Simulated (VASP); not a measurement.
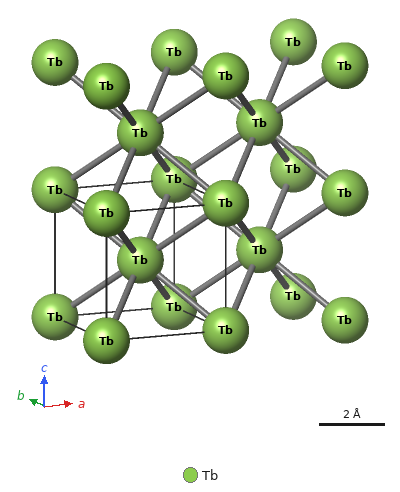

Fig. 1: The structure (ball-and-stick view of the cell of the calculation, repeated 2 × 1 × 2, seen slightly off an axis).

**Charges calculation of Tb (part 1 of 2)**

- system: Tb (Im-3m, 2 atoms in the cell)
- method: Kohn-Sham DFT of a periodic cell, PBE, DFT+U, VASP PAW PBE potentials, recommended, 4f in core, spin-polarised (VASP 6.6.1)

The structure derives from an entry of the Crystallography Open Database.

INCAR
```
PREC = Accurate ; ENCUT = 520
EDIFF = 1E-6 ; ISMEAR = 0
SIGMA = 0.05 ; LREAL = F
LASPH = T ; NELM = 150
ALGO = Fast ; ISIF = 2
LWAVE = F ; LCHARG = F
ISPIN = 2 ; MAGMOM = -4.03 -2.25
LORBIT = 10 ; LMAXMIX = 6
LDAU = T ; LDAUTYPE = 2
LDAUL = 3 ; LDAUU = 4
LDAUJ = 0 ; LDAUPRINT = 1
GGA = PE
```

KPOINTS
```
Automatic mesh
0
Gamma
  7 7 7
```

POSCAR
```
Tb
 1.0000000000000000
     4.0199999999999996    0.0000000000000000    0.0000000000000000
     0.0000000000000000    4.0199999999999996    0.0000000000000000
     0.0000000000000000    0.0000000000000000    4.0199999999999996
 Tb 
   2
Cartesian
  0.0000000000000000  0.0000000000000000  0.0000000000000000
  2.0099999999999998  2.0099999999999998  2.0099999999999998
```

Run as:
```bash
ase convert -i cif -o vasp Tb.cif POSCAR
cat potpaw_PBE.64/Tb_3/POTCAR > POTCAR
mpirun -np 1 vasp_std > vasp.out
```

OSZICAR
```
N       E                     dE             d eps       ncg     rms          rms(c)
DAV:   1     0.478721303541E+02    0.47872E+02   -0.82441E+03  1280   0.968E+02
DAV:   2    -0.505992158919E+01   -0.52932E+02   -0.50861E+02  1440   0.234E+02
DAV:   3    -0.688574532957E+01   -0.18258E+01   -0.17233E+01  1832   0.264E+01
DAV:   4    -0.690985141044E+01   -0.24106E-01   -0.24027E-01  1416   0.337E+00
DAV:   5    -0.691035810678E+01   -0.50670E-03   -0.50659E-03  1936   0.393E-01    0.283E+01
RMM:   6    -0.865032076601E+01   -0.17400E+01   -0.50715E-01  1291   0.401E+00    0.160E+01
RMM:   7    -0.880406950813E+01   -0.15375E+00   -0.16894E-01  1316   0.286E+00    0.886E+00
RMM:   8    -0.882878250885E+01   -0.24713E-01   -0.87477E-02  1371   0.152E+00    0.362E+00
RMM:   9    -0.884052613646E+01   -0.11744E-01   -0.17022E-02  1475   0.795E-01    0.121E+00
RMM:  10    -0.884611283072E+01   -0.55867E-02   -0.38978E-03  1685   0.339E-01    0.807E-01
RMM:  11    -0.884883141703E+01   -0.27186E-02   -0.83906E-04  1516   0.166E-01    0.694E-01
RMM:  12    -0.885702794964E+01   -0.81965E-02   -0.87020E-03  1984   0.514E-01    0.183E-01
RMM:  13    -0.885715275049E+01   -0.12480E-03   -0.43534E-04  1631   0.137E-01    0.658E-02
RMM:  14    -0.885716370488E+01   -0.10954E-04   -0.73070E-05  1608   0.595E-02    0.200E-02
RMM:  15    -0.885716540479E+01   -0.16999E-05   -0.18620E-05  1620   0.246E-02    0.185E-02
RMM:  16    -0.885716593899E+01   -0.53420E-06   -0.47059E-06  1458   0.117E-02
   1 F= -.88571659E+01 E0= -.88543813E+01  d E =-.556927E-02  mag=    -0.2098
```

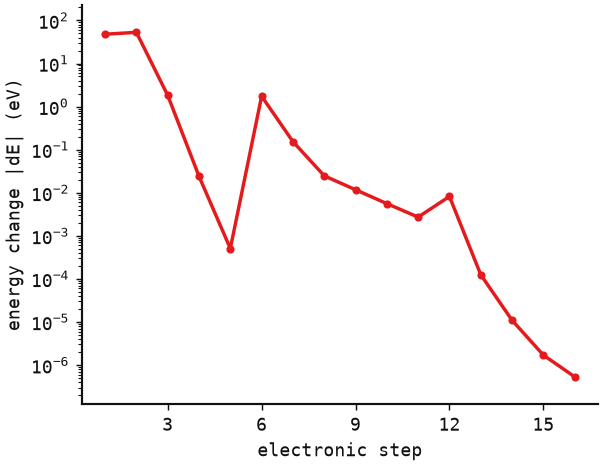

Fig. 2: Convergence of the self-consistent field: energy change |dE| against the electronic step. It takes 16 electronic steps. The density is held fixed in the first few steps, and dE rises again when its update begins.

Parts of OUTCAR
```
PREC = Accurate
   ENCUT = 520
   EDIFF = 1E-6
   ISMEAR = 0
   LREAL = F
   LASPH = T
   NELM = 150
   ISIF = 2
   ISPIN = 2
   LORBIT = 10
   GGA = PE

 ion  position               nearest neighbor table
   1  0.000  0.000  0.000-   2 3.48   2 3.48   2 3.48   2 3.48   2 3.48   2 3.48   2 3.48   2 3.48

   2  0.500  0.500  0.500-   1 3.48   1 3.48   1 3.48   1 3.48   1 3.48   1 3.48   1 3.48   1 3.48

  LATTYP: Found a simple cubic cell.
 ALAT       =     4.0200000000

  Lattice vectors:

 A1 = (   4.0200000000,   0.0000000000,   0.0000000000)
 A2 = (   0.0000000000,   4.0200000000,   0.0000000000)
 A3 = (   0.0000000000,   0.0000000000,   4.0200000000)

Analysis of symmetry for initial positions (statically):
=====================================================================
 Subroutine PRICEL returns following result:

  LATTYP: Found a body centered cubic cell.
 ALAT       =     4.0200000000

  Lattice vectors:

 A1 = (   2.0100000000,   2.0100000000,  -2.0100000000)
 A2 = (  -2.0100000000,   2.0100000000,   2.0100000000)
 A3 = (   2.0100000000,  -2.0100000000,   2.0100000000)

   2 primitive cells build up your supercell.

 Routine SETGRP: Setting up the symmetry group for a
 simple cubic supercell.

 Subroutine GETGRP returns: Found 48 space group operations
 (whereof 48 operations were pure point group operations)
 out of a pool of 48 trial point group operations.

The static configuration has the point symmetry O_h .

Analysis of symmetry for dynamics (positions and initial velocities):
=====================================================================
 Subroutine PRICEL returns following result:

  LATTYP: Found a body centered cubic cell.
 ALAT       =     4.0200000000

  Lattice vectors:

 A1 = (   2.0100000000,   2.0100000000,  -2.0100000000)
 A2 = (  -2.0100000000,   2.0100000000,   2.0100000000)
 A3 = (   2.0100000000,  -2.0100000000,   2.0100000000)

   2 primitive cells build up your supercell.

 Routine SETGRP: Setting up the symmetry group for a
 simple cubic supercell.

 Subroutine GETGRP returns: Found 48 space group operations
 (whereof 48 operations were pure point group operations)
 out of a pool of 48 trial point group operations.

The dynamic configuration has the point symmetry O_h .

Analysis of structural, dynamic, and magnetic symmetry:
=====================================================================
 Subroutine PRICEL returns:
 Original cell was already a primitive cell.

 Routine SETGRP: Setting up the symmetry group for a
 simple cubic supercell.

 Subroutine GETGRP returns: Found 48 space group operations
 (whereof 48 operations were pure point group operations)
 out of a pool of 48 trial point group operations.

The overall configuration has the point symmetry O_h .

 Subroutine INISYM returns: Found 48 space group operations
 (whereof 48 operations are pure point group operations),
 and found     1 'primitive' translations

----------------------------------------------------------------------------------------

                                     Primitive cell

  volume of cell :      64.9648

  direct lattice vectors                    reciprocal lattice vectors
     4.020000000  0.000000000  0.000000000     0.248756219  0.000000000  0.000000000
     0.000000000  4.020000000  0.000000000     0.000000000  0.248756219  0.000000000
     0.000000000  0.000000000  4.020000000     0.000000000  0.000000000  0.248756219

  length of vectors
     4.020000000  4.020000000  4.020000000     0.248756219  0.248756219  0.248756219

  position of ions in fractional coordinates (direct lattice)
     0.000000000  0.000000000  0.000000000
     0.500000000  0.500000000  0.500000000

  ion indices of the primitive-cell ions
   primitive index   ion index
                 1           1
                 2           2

----------------------------------------------------------------------------------------

 KPOINTS: Automatic mesh

Automatic generation of k-mesh.
 Grid dimensions read from file:
 generate k-points for:    7    7    7

 Generating k-lattice:

  Cartesian coordinates                     Fractional coordinates (reciprocal lattice)
     0.035536603  0.000000000  0.000000000     0.142857143  0.000000000  0.000000000
     0.000000000  0.035536603  0.000000000     0.000000000  0.142857143  0.000000000
     0.000000000  0.000000000  0.035536603     0.000000000  0.000000000  0.142857143

  Length of vectors
     0.035536603  0.035536603  0.035536603

  Shift w.r.t. Gamma in fractional coordinates (k-lattice)
     0.000000000  0.000000000  0.000000000

 Subroutine IBZKPT returns following result:
 ===========================================

 Found     20 irreducible k-points:

 Following reciprocal coordinates:
            Coordinates               Weight
  0.000000  0.000000  0.000000      1.000000
  0.142857  0.000000  0.000000      6.000000
  0.285714  0.000000  0.000000      6.000000
  0.428571  0.000000  0.000000      6.000000
  0.142857  0.142857  0.000000     12.000000
  0.285714  0.142857  0.000000     24.000000
  0.428571  0.142857  0.000000     24.000000
  0.285714  0.285714  0.000000     12.000000
  0.428571  0.285714  0.000000     24.000000
  0.428571  0.428571  0.000000     12.000000
  0.142857  0.142857  0.142857      8.000000
  0.285714  0.142857  0.142857     24.000000
  0.428571  0.142857  0.142857     24.000000
  0.285714  0.285714  0.142857     24.000000
  0.428571  0.285714  0.142857     48.000000
  0.428571  0.428571  0.142857     24.000000
  0.285714  0.285714  0.285714      8.000000
  0.428571  0.285714  0.285714     24.000000
  0.428571  0.428571  0.285714     24.000000
  0.428571  0.428571  0.428571      8.000000
   k-points           NKPTS =     20   k-points in BZ     NKDIM =     20   number of bands    NBANDS=     16
   number of dos      NEDOS =    301   number of ions     NIONS =      2
   total plane-waves  NPLWV =  27000
   dimension x,y,z NGX =    30 NGY =   30 NGZ =   30
   dimension x,y,z NGXF=    60 NGYF=   60 NGZF=   60
   ions per type =               2
   NGX,Y,Z   is equivalent  to a cutoff of  12.41, 12.41, 12.41 a.u.
   NGXF,Y,Z  is equivalent  to a cutoff of  24.81, 24.81, 24.81 a.u.
 SYSTEM =  unknown system
   PREC   = accura    normal or accurate (medium, high low for compatibility)
   ISTART =      0    job   : 0-new  1-cont  2-samecut
   ICHARG =      2    charge: 1-file 2-atom 10-const
   ISPIN  =      2    spin polarized calculation?
   LNONCOLLINEAR =      F non collinear calculations
   LSORBIT =      F    spin-orbit coupling
   LASPH  =      T    aspherical Exc in radial PAW
   ENCUT  =  520.0 eV  38.22 Ry    6.18 a.u.   7.47  7.47  7.47*2*pi/ulx,y,z
   NELM   =    150;   NELMIN=  2; NELMDL= -5     # of ELM steps
   EDIFF  = 0.1E-05   stopping-criterion for ELM
   LREAL  =      F    real-space projection
   EDIFFG = 0.1E-04   stopping-criterion for IOM
   NSW    =      0    number of steps for IOM
   IBRION =     -1    ionic relax: 0-MD 1-quasi-New 2-CG
   NFREE  =      0    steps in history (QN), initial steepest desc. (CG)
   ISIF   =      2    stress and relaxation
   ISYM   =      2    0-nonsym 1-usesym 2-fastsym
   POTIM  = 0.5000    time-step for ionic-motion
   TEBEG  =    0.0;   TEEND  =   0.0 temperature during run
   PSTRESS=    0.0 pullay stress
   NELECT =      18.0000    total number of electrons
   NUPDOWN=      -1.0000    fix difference up-down
   EMIN   =  10.00;   EMAX   =-10.00  energy-range for DOS
   EFERMI =   0.00;   METHOD = LEGACY
   ISMEAR =     0;   SIGMA  =   0.05  broadening in eV -4-tet -1-fermi 0-gaus
   EFERMI_NEDOS =   21; number of points for ismear=-14 and -15
   IALGO  =     68    algorithm
   IMIX   =      4    mixing-type and parameters
     AMIX     =   0.40;   BMIX     =  1.00
     AMIX_MAG =   1.60;   BMIX_MAG =  1.00
  volume/ion in A,a.u.               =      32.48       219.20
  Fermi-wavevector in a.u.,A,eV,Ry     =   1.067267  2.016842 15.497827  1.139058
  Thomas-Fermi vector in A             =   2.202878
   LORBIT       =     10    0 simple, 1 ext, 2 COOP (PROOUT), +10 PAW based schemes
 LDA+U is selected, type is set to LDAUTYPE =  2
   angular momentum for each species LDAUL =     3
   U (eV)           for each species LDAUU =   4.0
   J (eV)           for each species LDAUJ =   0.0
   GGA     = PE    functional components
   LHFCALC =     F    Hartree Fock is set to
   AEXX    =    0.0000 exact exchange contribution
   IVDW    =     0    specifies the selected vdW correction
   LEPSILON=     F    determine dielectric tensor
   LRPA    =     F    only Hartree local field effects (RPA)
 spin polarized calculation
 RMM-DIIS sequential band-by-band and
 Gauss-broadening in eV      SIGMA  =   0.05
  energy-cutoff  :      520.00
  volume of cell :       64.96
 maximum number of plane-waves:      1767
 NGX is ok and might be reduce to    30
   NGX = 15   NGY = 15   NGZ = 15

atom =   1  type =  1  l = 3

 onsite density matrix

spin component  1

  0.0000  0.0000  0.0000  0.0000  0.0000  0.0000  0.0000
  0.0000  0.0000  0.0000  0.0000  0.0000  0.0000  0.0000
  0.0000  0.0000  0.0000  0.0000  0.0000  0.0000  0.0000
  0.0000  0.0000  0.0000  0.0000  0.0000  0.0000  0.0000
  0.0000  0.0000  0.0000  0.0000  0.0000  0.0000  0.0000
  0.0000  0.0000  0.0000  0.0000  0.0000  0.0000  0.0000
  0.0000  0.0000  0.0000  0.0000  0.0000  0.0000  0.0000

spin component  2

  0.0000  0.0000  0.0000  0.0000  0.0000  0.0000  0.0000
  0.0000  0.0000  0.0000  0.0000  0.0000  0.0000  0.0000
  0.0000  0.0000  0.0000  0.0000  0.0000  0.0000  0.0000
  0.0000  0.0000  0.0000  0.0000  0.0000  0.0000  0.0000
  0.0000  0.0000  0.0000  0.0000  0.0000  0.0000  0.0000
  0.0000  0.0000  0.0000  0.0000  0.0000  0.0000  0.0000
  0.0000  0.0000  0.0000  0.0000  0.0000  0.0000  0.0000

 occupancies and eigenvectors
```
